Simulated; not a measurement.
## The substitutional impurity Cu_Ca in CaO (Fm-3m) at charge +1

Wanted: the geometry of Cu_Ca at charge +1 in CaO (Fm-3m), and the states that it brings. We take a cell of 54 host atoms with 1 Ca taken out and 1 Cu put in.

Calculated with an electronic-structure code; plane-wave PAW DFT, r2SCAN; relaxation and single points of a defect supercell at fixed charge in a uniform background.

## (1) Starting point

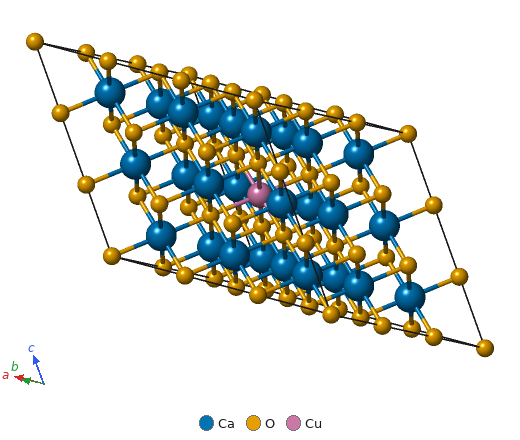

The starting structure, seen from a free direction (calcium blue, oxygen orange, copper pink). Bonds to atoms that aren't drawn are left out. Some periodic images of atoms are drawn too.

The cell holds 54 atoms: 26 Ca, 27 O and 1 Cu. Cell: a = 10.173 Å, b = 10.173 Å, c = 10.173 Å, α = 60.0°, β = 60.0°, γ = 60.0°. It derives from CaO (space group Fm-3m). Nearest the centre at fractional (0.667, 0.667, 0.333): Cu51 at 0.00 Å, O28 at 2.40 Å, O44 at 2.40 Å, O32 at 2.40 Å, O34 at 2.40 Å, O46 at 2.40 Å, O50 at 2.40 Å, Ca21 at 3.39 Å. The cell carries charge +1.

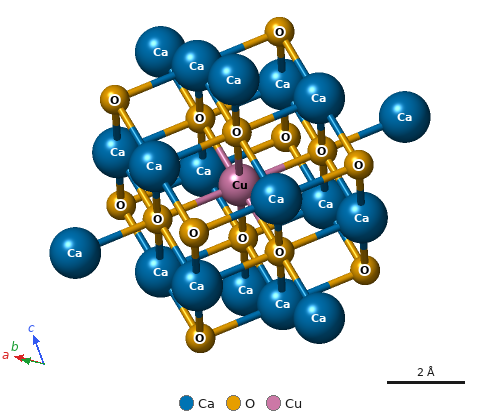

The atoms within 5 Å of the centre.

The host's dielectric constants go in as inputs: 3.85 for the electrons alone, 16.67 with the ions, computed on the host (DFPT, PBEsol, on the r2SCAN cell), and a cell off the functional's own equilibrium shifts the ionic part.

The cell's shortest repeat is 10.2 Å.

Spin is on, and the cell's moment is fixed at 2 μB.

## (2) Relaxing the atoms, r2SCAN

Random displacements of about 0.05 Å break the site symmetry at the start, so that the relaxation can reach a distorted minimum if there is one. Forces are taken at one point at (¼, ¼, ¼). The cell holds 1 electron fewer than the neutral one, with a uniform background that keeps it neutral on the whole. The moment is locked at 2 μB to get this spin state; other moments, where tried, are runs of their own.

Contents of qp1_M2.relax/input.yaml:

```yaml
crystal:
  lattice:
    - [0.0, 7.19307716, 7.19307716]
    - [7.19307716, 0.0, 7.19307716]
    - [7.19307716, 7.19307716, 0.0]
  atoms:
    - { symbol: Ca, position: [0.0, 0.0, 0.0] }
    - { symbol: O, position: [0.16666667, 0.16666667, 0.16666667] }
    - { symbol: Ca, position: [0.0, 0.0, 0.33333333] }
    - { symbol: O, position: [0.16666667, 0.16666667, 0.5] }
    - { symbol: Ca, position: [0.0, 0.0, 0.66666667] }
    - { symbol: O, position: [0.16666667, 0.16666667, 0.83333333] }
    - { symbol: Ca, position: [0.0, 0.33333333, 0.0] }
    - { symbol: O, position: [0.16666667, 0.5, 0.16666667] }
    - { symbol: Ca, position: [0.0, 0.33333333, 0.33333333] }
    - { symbol: O, position: [0.16666667, 0.5, 0.5] }
    - { symbol: Ca, position: [0.0, 0.33333333, 0.66666667] }
    - { symbol: O, position: [0.16666667, 0.5, 0.83333333] }
    - { symbol: Ca, position: [0.0, 0.66666667, 0.0] }
    - { symbol: O, position: [0.16666667, 0.83333333, 0.16666667] }
    - { symbol: Ca, position: [0.0, 0.66666667, 0.33333333] }
    - { symbol: O, position: [0.16666667, 0.83333333, 0.5] }
    - { symbol: Ca, position: [0.0, 0.66666667, 0.66666667] }
    - { symbol: O, position: [0.16666667, 0.83333333, 0.83333333] }
    - { symbol: Ca, position: [0.33333333, 0.0, 0.0] }
    - { symbol: O, position: [0.5, 0.16666667, 0.16666667] }
    - { symbol: Ca, position: [0.33333333, 0.0, 0.33333333] }
    - { symbol: O, position: [0.5, 0.16666667, 0.5] }
    - { symbol: Ca, position: [0.33333333, 0.0, 0.66666667] }
    - { symbol: O, position: [0.5, 0.16666667, 0.83333333] }
    - { symbol: Ca, position: [0.33333333, 0.33333333, 0.0] }
    - { symbol: O, position: [0.5, 0.5, 0.16666667] }
    - { symbol: Ca, position: [0.33333333, 0.33333333, 0.33333333] }
    - { symbol: O, position: [0.5, 0.5, 0.5] }
    - { symbol: Ca, position: [0.33333333, 0.33333333, 0.66666667] }
    - { symbol: O, position: [0.5, 0.5, 0.83333333] }
    - { symbol: Ca, position: [0.33333333, 0.66666667, 0.0] }
    - { symbol: O, position: [0.5, 0.83333333, 0.16666667] }
    - { symbol: Ca, position: [0.33333333, 0.66666667, 0.33333333] }
    - { symbol: O, position: [0.5, 0.83333333, 0.5] }
    - { symbol: Ca, position: [0.33333333, 0.66666667, 0.66666667] }
    - { symbol: O, position: [0.5, 0.83333333, 0.83333333] }
    - { symbol: Ca, position: [0.66666667, 0.0, 0.0] }
    - { symbol: O, position: [0.83333333, 0.16666667, 0.16666667] }
    - { symbol: Ca, position: [0.66666667, 0.0, 0.33333333] }
    - { symbol: O, position: [0.83333333, 0.16666667, 0.5] }
    - { symbol: Ca, position: [0.66666667, 0.0, 0.66666667] }
    - { symbol: O, position: [0.83333333, 0.16666667, 0.83333333] }
    - { symbol: Ca, position: [0.66666667, 0.33333333, 0.0] }
    - { symbol: O, position: [0.83333333, 0.5, 0.16666667] }
    - { symbol: Ca, position: [0.66666667, 0.33333333, 0.33333333] }
    - { symbol: O, position: [0.83333333, 0.5, 0.5] }
    - { symbol: Ca, position: [0.66666667, 0.33333333, 0.66666667] }
    - { symbol: O, position: [0.83333333, 0.5, 0.83333333] }
    - { symbol: Ca, position: [0.66666667, 0.66666667, 0.0] }
    - { symbol: O, position: [0.83333333, 0.83333333, 0.16666667] }
    - { symbol: Cu, position: [0.66666667, 0.66666667, 0.33333333], spin: 2.0 }
    - { symbol: O, position: [0.83333333, 0.83333333, 0.5] }
    - { symbol: Ca, position: [0.66666667, 0.66666667, 0.66666667] }
    - { symbol: O, position: [0.83333333, 0.83333333, 0.83333333] }
  host:
    repeats: [3, 3, 3]
    atoms:
      - { symbol: Ca, position: [0.0, 0.0, 0.0] }
      - { symbol: O, position: [0.5, 0.5, 0.5] }
total_charge: 1
basis:
  ecutwfc: 500
  xc_grid: 2
hamiltonian:
  xc: r2scan
  pseudopotentials: { kind: paw, paw: { folder: soft_1 } }
kpoints:
  mp_grid: { grid: [1, 1, 1], shift: [0.25, 0.25, 0.25] }
magnetization:
  spin_polarized: true
  initial_magnetization: 2
  spin_locking: { lock_magnetization: hard }
scf:
  occupations: { method: fixed }
  max_iter: 100
output:
  forces: true
  charged_corrections:
    epsilon: 3.85
    static_epsilon: 16.67
    defect_position: [0.666667, 0.666667, 0.333333]
relax:
  f_tol: 0.02
  max_steps: 80
  random_displacement: { amplitude: 0.05, seed: 3160 }
checkpoint:
  write: "../qp1_M2.relax.run"
  compress: false
  write_wavefunctions: true
  write_every: 100000
```

Launch:

```bash
> dft run input.yaml --threads 8 --pin off --max-ram 15073MiB --backend cpu --events-out ev --progress --plain --runs-dir out
```

Numbers of over 12 decimals in the logs are rounded to 6 here.

Log:

```text
[... repeated set-up lines and file paths are left out, and long positions are rounded to six places ...]
Warning: This run holds its total moment fixed (magnetization.spin_locking.lock_magnetization: hard) and mixes its density by anderson or broyden (scf.mixing.algorithm, typed or taken by auto). [...]
Engine: dft, aarch64-unknown-linux-gnu
Pseudopotentials: kind: paw
Pseudopotential: Ca, paw, valence charge 10, recommended cutoff 500 eV (meta_gga), soft_1/Ca.paw
Pseudopotential: O, paw, valence charge 6, recommended cutoff 500 eV (meta_gga), soft_1/O.paw
Pseudopotential: Cu, paw, valence charge 19, recommended cutoff 500 eV (meta_gga), soft_1/Cu.paw
Functional definition: r2SCAN
  parameter k0 = 0.174
  parameter k1 = 0.065
  parameter a1 = 4.9479
  exchange = r2scan_x(k0 = k0, k1 = k1, a1 = a1)
  correlation = r2scan_c
Crystal: 54 atoms, lattice volume = 744.345 Å³
Basis set: ecut = 500 eV, 18883 PW (Γ), exchange–correlation on 150×150×150 points (8 copies of the dense FFT grid, shifted against one another)
Bands: 275, of which v1, the nominal top of the filled ones, is band 220 counted from 1 (219 counted from 0)
Symmetry: 1 space group operations
k-points: 1
Non-local potential: Ca, projectors of the file, l = 0: 3, l = 1: 2, l = 2: 2
Non-local potential: O, projectors of the file, l = 0: 2, l = 1: 2, l = 2: 1
Non-local potential: Cu, projectors of the file, l = 0: 3, l = 1: 2, l = 2: 3, l = 3: 1
PAW form: soft (Blöchl's): semilocal exchange-correlation on the pseudo side does not see the compensation charge
PAW frozen core: Ca, regenerated for the run's functional (the file was generated under x = pbe(κ = 0.804, μ = 0.219515), c = pbe(β = 0.066725))
PAW frozen core: O, regenerated for the run's functional (the file was generated under x = pbe(κ = 0.804, μ = 0.219515), c = pbe(β = 0.066725))
PAW frozen core: Cu, regenerated for the run's functional (the file was generated under x = pbe(κ = 0.804, μ = 0.219515), c = pbe(β = 0.066725))
PAW one-centre angular grid: Ca, 302 points (default); XC on 160 Gauss nodes
PAW one-centre angular grid: O, 302 points (default); XC on 160 Gauss nodes
PAW one-centre angular grid: Cu, 590 points (default); XC on 160 Gauss nodes
Initial density: superposition of atomic densities (chi_scale 0.1, normalization cell, long waves kept (reshape's long-wave potential 0.31 eV rms))
Starting moments: Σ|m| = 2 μB on 1 of 54 sites
Initial wavefunctions: pseudopotential atomic-orbital guess
Functional: x = r2scan, c = r2scan; τ floored in thin density (d = 2e-4 eV/Å³)
SCF iter   1: F=—  HF=-69495.389445 eV  |F-HF|=—  |Δ(HF+E_count)|=         —  Δρ=2.22e-1 (↑2.22e-1 ↓1.50e-1)  dr2=1.24e3  dr2_τ=1.46e0  dr2_m=9.17e0  M=2.000 μB ∫|m|=2.062 μB  β_m=1.20  ethr=3.10e-3  ⟨swp⟩=8.5  Hψ=2938  notcnv=0  defer=100
preconditioner: auto → Resta (q_TF=auto, 2.499 Å⁻¹)  ε∞=3.2  [insulator: Δε(μ)=0.011 eV  Ē_g=17.801 eV  n_scr=180 (ndim 8)  ℏωp=26.5 eV  f_vac=0.000  ε∞_Penn≈3.2]
spin=Collinear: Resta preconditioning applied to the charge; magnetization (m = ρ↑ − ρ↓) channel mixes plain (no charge-response kernel on spin).
SCF iter   2: F=—  HF=-69531.226441 eV  |F-HF|=—  |Δ(HF+E_count)|=    3.58e1  Δρ=9.79e-2 (↑9.79e-2 ↓8.85e-2)  dr2=1.84e2  dr2_τ=2.07e0  dr2_m=3.88e-1  M=2.000 μB ∫|m|=2.154 μB  β_m=1.20  ethr=3.10e-3  ⟨swp⟩=6.5  Hψ=2970  notcnv=0  defer=107  κ⁻¹=1.0e0(r=1)
SCF iter   3: F=—  HF=-69469.843616 eV  |F-HF|=—  |Δ(HF+E_count)|=    6.14e1  Δρ=6.25e-2 (↑6.25e-2 ↓6.02e-2)  dr2=8.13e1  dr2_τ=1.44e-1  dr2_m=3.67e-2  M=2.000 μB ∫|m|=2.203 μB  β_m=1.20  ethr=3.10e-3  ⟨swp⟩=4.5  Hψ=1921  notcnv=0  defer=105  κ⁻¹=2.4e-3(r=2)
SCF iter   4: F=—  HF=-69449.437817 eV  |F-HF|=—  |Δ(HF+E_count)|=    2.04e1  Δρ=2.64e-2 (↑1.83e-2 ↓2.64e-2)  dr2=4.96e0  dr2_τ=1.20e-1  dr2_m=2.51e0  M=2.000 μB ∫|m|=2.602 μB  β_m=1.20  ethr=3.10e-3  ⟨swp⟩=4.5  Hψ=2301  notcnv=0  defer=105  κ⁻¹=1.7e-3(r=3)
SCF iter   5: F=—  HF=-69450.656640 eV  |F-HF|=—  |Δ(HF+E_count)|=    1.22e0  Δρ=1.37e-2 (↑8.89e-3 ↓1.37e-2)  dr2=3.15e0  dr2_τ=4.74e-2  dr2_m=2.75e-1  M=2.000 μB ∫|m|=2.530 μB  β_m=1.20  ethr=1.13e-3  ⟨swp⟩=3.0  Hψ=1053  notcnv=0  defer=104  κ⁻¹=2.6e-4(r=4)
SCF iter   6: F=—  HF=-69450.312962 eV  |F-HF|=—  |Δ(HF+E_count)|=   3.44e-1  Δρ=7.60e-3 (↑6.22e-3 ↓7.60e-3)  dr2=7.07e-1  dr2_τ=1.11e-2  dr2_m=1.61e-1  M=2.000 μB ∫|m|=2.426 μB  β_m=1.20  ethr=7.16e-4  ⟨swp⟩=4.0  Hψ=1040  notcnv=0  defer=104  κ⁻¹=5.2e-5(r=5)
SCF iter   7: F=—  HF=-69450.884417 eV  |F-HF|=—  |Δ(HF+E_count)|=   5.71e-1  Δρ=2.37e-2 (↑3.18e-3 ↓2.37e-2)  dr2=3.84e0  dr2_τ=9.41e-3  dr2_m=8.09e-1  M=2.000 μB ∫|m|=2.511 μB  β_m=1.20  ethr=1.61e-4  ⟨swp⟩=4.5  Hψ=1048  notcnv=0  defer=106  κ⁻¹=3.0e-5(r=6)
SCF iter   8: F=—  HF=-69450.635782 eV  |F-HF|=—  |Δ(HF+E_count)|=   2.49e-1  Δρ=5.23e-3 (↑2.88e-3 ↓5.23e-3)  dr2=3.50e-1  dr2_τ=1.87e-3  dr2_m=1.45e-2  M=2.000 μB ∫|m|=2.442 μB  β_m=1.20  ethr=1.61e-4  ⟨swp⟩=4.0  Hψ=980  notcnv=0  defer=106  κ⁻¹=6.6e-6(r=7)
SCF iter   9: F=—  HF=-69450.711915 eV  |F-HF|=—  |Δ(HF+E_count)|=   7.61e-2  Δρ=6.20e-3 (↑8.46e-4 ↓6.20e-3)  dr2=2.42e-1  dr2_τ=1.03e-3  dr2_m=6.87e-2  M=2.000 μB ∫|m|=2.407 μB  β_m=1.20  ethr=7.95e-5  ⟨swp⟩=4.0  Hψ=1119  notcnv=0  defer=105  κ⁻¹=2.0e-6(r=8)
SCF iter  10: F=—  HF=-69450.689606 eV  |F-HF|=—  |Δ(HF+E_count)|=   2.23e-2  Δρ=1.81e-3 (↑5.46e-4 ↓1.81e-3)  dr2=1.93e-2  dr2_τ=3.39e-4  dr2_m=6.36e-3  M=2.000 μB ∫|m|=2.426 μB  β_m=1.20  ethr=5.50e-5  ⟨swp⟩=3.5  Hψ=902  notcnv=0  defer=106  κ⁻¹=3.2e-5(r=8)
SCF iter  11: F=—  HF=-69450.693739 eV  |F-HF|=—  |Δ(HF+E_count)|=   4.13e-3  Δρ=9.92e-4 (↑4.31e-4 ↓9.92e-4)  dr2=1.02e-2  dr2_τ=6.47e-5  dr2_m=7.59e-4  M=2.000 μB ∫|m|=2.424 μB  β_m=1.20  ethr=4.40e-6  ⟨swp⟩=3.5  Hψ=1037  notcnv=0  defer=106  κ⁻¹=1.1e-5(r=8)
SCF iter  12: F=—  HF=-69450.693576 eV  |F-HF|=—  |Δ(HF+E_count)|=   1.62e-4  Δρ=8.03e-4 (↑1.51e-4 ↓8.03e-4)  dr2=4.45e-3  dr2_τ=2.54e-5  dr2_m=1.21e-3  M=2.000 μB ∫|m|=2.421 μB  β_m=1.20  ethr=2.31e-6  ⟨swp⟩=3.5  Hψ=635  notcnv=0  defer=106  κ⁻¹=2.9e-5(r=8)
SCF iter  13: F=—  HF=-69450.694679 eV  |F-HF|=—  |Δ(HF+E_count)|=   1.10e-3  Δρ=2.40e-4 (↑9.56e-5 ↓2.40e-4)  dr2=6.36e-4  dr2_τ=3.69e-6  dr2_m=7.63e-5  M=2.000 μB ∫|m|=2.424 μB  β_m=1.20  ethr=1.01e-6  ⟨swp⟩=2.5  Hψ=1022  notcnv=0  defer=106  κ⁻¹=5.7e-6(r=8)
SCF iter  14: F=—  HF=-69450.695043 eV  |F-HF|=—  |Δ(HF+E_count)|=   3.64e-4  Δρ=3.39e-4 (↑5.41e-5 ↓3.39e-4)  dr2=9.15e-4  dr2_τ=1.86e-6  dr2_m=1.61e-4  M=2.000 μB ∫|m|=2.424 μB  β_m=1.20  ethr=1.45e-7  ⟨swp⟩=2.5  Hψ=929  notcnv=0  defer=106  κ⁻¹=2.9e-6(r=8)
[...]
SCF 1 converged in 17 iterations: F = -69450.695064 eV  dr2 = 4.23e-6
  greatest PAW one-centre occupation: 1.002 electrons in one spin orbital (limit 2), on the Cu atom at site 50 (counted from 0), in its partial waves of l = 0
relax step   1: F+E_penalty+E_count = -69450.69506380 eV  Δ(F+E_penalty+E_count) = +0.000e0 eV  max|allowed force component| = 1.143e0 eV/Å  Δτ_max = 0.0000 Å  (17 SCF iters, dr2 threshold 1.00e-5 eV, accepted)
[... the SCF cycles and remarks between the steps are left out from here to the last step ...]
relax step   2: F+E_penalty+E_count = -69450.98061619 eV  Δ(F+E_penalty+E_count) = -2.856e-1 eV  max|allowed force component| = 1.326e0 eV/Å  Δτ_max = 0.1955 Å  (9 SCF iters, dr2 threshold 8.16e-5 eV, accepted)
relax step   3: F+E_penalty+E_count = -69451.73895222 eV  Δ(F+E_penalty+E_count) = -7.583e-1 eV  max|allowed force component| = 2.998e-1 eV/Å  Δτ_max = 0.0967 Å  (8 SCF iters, dr2 threshold 1.00e-4 eV, accepted)
relax step   4: F+E_penalty+E_count = -69451.82456672 eV  Δ(F+E_penalty+E_count) = -8.561e-2 eV  max|allowed force component| = 1.001e-1 eV/Å  Δτ_max = 0.0428 Å  (9 SCF iters, dr2 threshold 5.62e-6 eV, accepted)
relax step   5: F+E_penalty+E_count = -69451.84233122 eV  Δ(F+E_penalty+E_count) = -1.776e-2 eV  max|allowed force component| = 7.093e-3 eV/Å  Δτ_max = 0.0357 Å  (10 SCF iters, dr2 threshold 6.27e-7 eV, accepted)
iter 1 solved again at ethr=4.00e-11 eV; its pass at ethr=3.10e-3 eV (dr2=1.76e-7 eV) is discarded
SCF iter   1: F=—  HF=-69451.842331 eV  |F-HF|=—  |Δ(HF+E_count)|=         —  Δρ=4.34e-6 (↑3.83e-6 ↓4.34e-6)  dr2=1.76e-7  dr2_τ=6.72e-9  dr2_m=1.26e-8  M=2.000 μB ∫|m|=2.309 μB  β_m=1.20  ethr=4.00e-11  ⟨swp⟩=1.0  Hψ=1350  notcnv=0  defer=94
SCF iter   2: F=-69451.842331 eV  HF=-69451.842331 eV  |F-HF|=8.53e-8  |Δ(HF+E_count)|=   6.74e-8  Δρ=2.92e-6 (↑2.74e-6 ↓2.92e-6)  dr2=8.65e-8  dr2_τ=3.48e-9  dr2_m=4.62e-9  M=2.000 μB ∫|m|=2.309 μB  ethr=2.27e-11  ⟨swp⟩=1.5  Hψ=1572  notcnv=0
SCF 6 converged in 2 iterations: F = -69451.842331 eV  dr2 = 8.65e-8
relax step   6: F+E_penalty+E_count = -69451.84233126 eV  Δ(F+E_penalty+E_count) = -3.970e-8 eV  max|allowed force component| = 7.081e-3 eV/Å  Δτ_max = 0.0000 Å  (2 SCF iters, accepted)
NSCF: frozen V_eff on 1 k-points
the band table was solved once a step of the walk had ended and its energy, with any forces and stress, was formed, with the checks that follow a solve (2502 applications of the Hamiltonian). They found nothing against the state; [...]
iter 1 solved again at ethr=1.97e-11 eV; its pass at ethr=3.10e-3 eV (dr2=8.66e-8 eV) is discarded
SCF iter   1: F=—  HF=-69451.842331 eV  |F-HF|=—  |Δ(HF+E_count)|=         —  Δρ=2.92e-6 (↑2.74e-6 ↓2.92e-6)  dr2=8.65e-8  dr2_τ=3.48e-9  dr2_m=4.62e-9  M=2.000 μB ∫|m|=2.309 μB  β_m=1.20  ethr=1.97e-11  ⟨swp⟩=1.0  Hψ=1532  notcnv=0
SCF iter   2: F=-69451.842331 eV  HF=-69451.842331 eV  |F-HF|=5.26e-8  |Δ(HF+E_count)|=   4.31e-8  Δρ=2.11e-6 (↑1.97e-6 ↓2.11e-6)  dr2=4.98e-8  dr2_τ=1.86e-9  dr2_m=1.51e-9  M=2.000 μB ∫|m|=2.309 μB  ethr=1.97e-11  ⟨swp⟩=3.0  Hψ=1278  notcnv=0
SCF 7 converged in 2 iterations: F = -69451.842331 eV  dr2 = 4.98e-8
NSCF: frozen V_eff on 1 k-points
the band table was solved once a step of the walk had ended and its energy, with any forces and stress, was formed, with the checks that follow a solve (1777 applications of the Hamiltonian). They found nothing against the state; [...]
SCF converged after 2 iterations
Stability not checked: this state was not tested for a lower state beside it, because the mixer in use, unlike msr1, does not test its closes by its own steps (another_mixer; see scf.mixing.algorithm and scf.lower_state_search)
Magnetization: 2.0000 μB (221.0000 up, 219.0000 down)
Absolute magnetization: 2.3069 μB (∫|ρ↑−ρ↓|, with the PAW one-centre terms)
Spin contamination: 0.0097 ħ² per cell (⟨S²⟩ above its minimum at these occupations)
Per-site moments (μB) at R_I (Å): [(0.0024604, 0.982785), (0.00181271, 0.984932), (-4.170582543986044e-5, 0.989923), [... 51 left out ...]
Free energy (F): -69451.842331 eV
Harris-Foulkes:  -69451.842331 eV  (|F-HF|=5.26e-8)
Internal energy: -69451.842331 eV  (E = F + TS)
E sigma→0 (E₀):  -69451.842331 eV
Fermi energy:    7.337825 (↑ 7.311179, ↓ 7.337825) eV
--- Per-component energies (eV) ---
  E_band       = -3515.903788
  E_kinetic    = 11488.724352
  E_local      = -29975.863847  (includes V_loc(G=0)·N_el)
  E_nonlocal   = 4607.073681
  E_hartree    = 10628.184018
  E_xc         = -5324.139964
  E_vxc        = -7584.372135  (∫ρ·V_xc dr)
  E_paw        = -28908.666344  (= ΣΔE_a)
  E_vpaw       = -3774.610914  (= ΣTr[D̂ρ^β])
  E_aug_tail   = 0.007772  (compensation charges beyond the density's cutoff)
  E_vtau       = 466.765296  (kinetic-family band-sum trace: ∫τ·v_τ [+ j·A + Jᵃ·Aᵃ] dr)
  E_ewald      = -31960.261178
  E_core_change = -6.900821  (= ΣΔE_core)
  E_smearing   = -0.000000  (= −TS)
  E_closure    = -0.000000  (closes the sum)
  E_deformation_potential = 19.089806  (in the stress; not in F)
  Σ components = -69451.842331   (vs F -69451.842331, Δ=0.00e0)
--- Forces (eV/Å), atoms counted from 1 ---
  atom   1  Ca    -0.00111640     0.00121108     0.00448487
  atom   2  O     -0.00051767     0.00219721    -0.00057748
  [... 25 atoms left out ...]
  atom  28  O     -0.00405567    -0.00091409     0.00336743
  [... 3 atoms left out ...]
  atom  32  O     -0.00348612     0.00738026    -0.00062404
  atom  33  Ca    -0.00395270    -0.00129776    -0.00288775
  atom  34  O     -0.00442318     0.00179030     0.00089069
  atom  35  Ca    -0.00023135     0.00003535     0.00218136
  [... 8 atoms left out ...]
  atom  44  O      0.00185036    -0.00158762    -0.00282962
  atom  45  Ca    -0.00088775     0.00025467     0.00071702
  atom  46  O      0.00223846    -0.00268145     0.00092812
  [... 3 atoms left out ...]
  atom  50  O      0.00178108     0.00254039    -0.00316918
  atom  51  Cu    -0.00046092    -0.00163299    -0.00040658
  [... 3 atoms left out ...]
  max |Σ_I F_I| component: 4.14e-2 eV/Å
--- Charged-cell corrections in eV (Makov–Payne, q = +1.000 e, ε = 16.670) ---
  F (periodic)     = -69451.842331  (uncorrected; the corrections below are reported, never added to it)
  E_corr1          = +0.137647  (monopole, q²α_M/2εL)
  F Makov-Payne    = -69451.704684  (F + E_corr1; no measured alignment; for a localised charge, not one spread in a band: unchecked)
  no potential alignment in this run, which stands beside a crystal: run the host's input off dft write-host-input, and read the two finished runs by dft place-levels (neither reads a slab, a wire or a sheet, whose cell leaves a vacuum)
--- Band table (eV) ---
  k-point 0 ↑: bands = ["-110.0877", "-65.8567", "-65.8565", "-65.8434", [... 267 left out ...] "15.7810", "15.7968", "15.7973", "15.8356"]
  k-point 0 ↓: bands = ["-108.4563", "-64.2766", "-64.2759", "-64.2733", [... 267 left out ...] "15.8044", "15.8075", "15.8079", "15.8377"]
--- Relaxed structure (6 steps of the walk, 6 accepted, 0 SCFs on fresh bases) ---
  F+E_penalty+E_count = -69451.84233126 eV   max|allowed force component| = 7.081e-3 eV/Å
  atoms:
    - { symbol: Ca, position: [0.001361, 0.000718, -0.001209] }
    - { symbol: O, position: [0.166953, 0.166395, 0.165168] }
    [... 25 atoms left out ...]
    - { symbol: O, position: [0.513278, 0.512712, 0.486849] }
    [... 3 atoms left out ...]
    - { symbol: O, position: [0.513031, 0.820220, 0.179311] }
    - { symbol: Ca, position: [0.335825, 0.666351, 0.333176] }
    - { symbol: O, position: [0.513345, 0.819983, 0.486866] }
    - { symbol: Ca, position: [0.335791, 0.666297, 0.664395] }
    [... 8 atoms left out ...]
    - { symbol: O, position: [0.820533, 0.512732, 0.179576] }
    - { symbol: Ca, position: [0.666915, 0.335168, 0.333191] }
    - { symbol: O, position: [0.820607, 0.512744, 0.486798] }
    [... 3 atoms left out ...]
    - { symbol: O, position: [0.820596, 0.819966, 0.179604] }
    - { symbol: Cu, position: [0.667049, 0.666254, 0.333302] }
    [... 3 atoms left out ...]
```

Wall time 2.1 min (8 threads of Arm Neoverse V2, shared host); peak memory 3.4 GiB.

[end of part 1 of 2]

[Logs are printed without paths, hosts, clocks, repeated set-up lines and the standing remarks that a program may print on its own settings, such as how far it seeks lower states.]

[Hosts, paths, dates, database ids (printed as entryN), source tags and the programs' standing remarks are cut or masked in the printed files.]

[A defect's name tells the site on which it was built; relaxed atoms can leave that site.]

[For some hosts the program warned that the k-mesh of the response run may be too coarse for force constants and the static dielectric constant; such warnings are not shown here.]
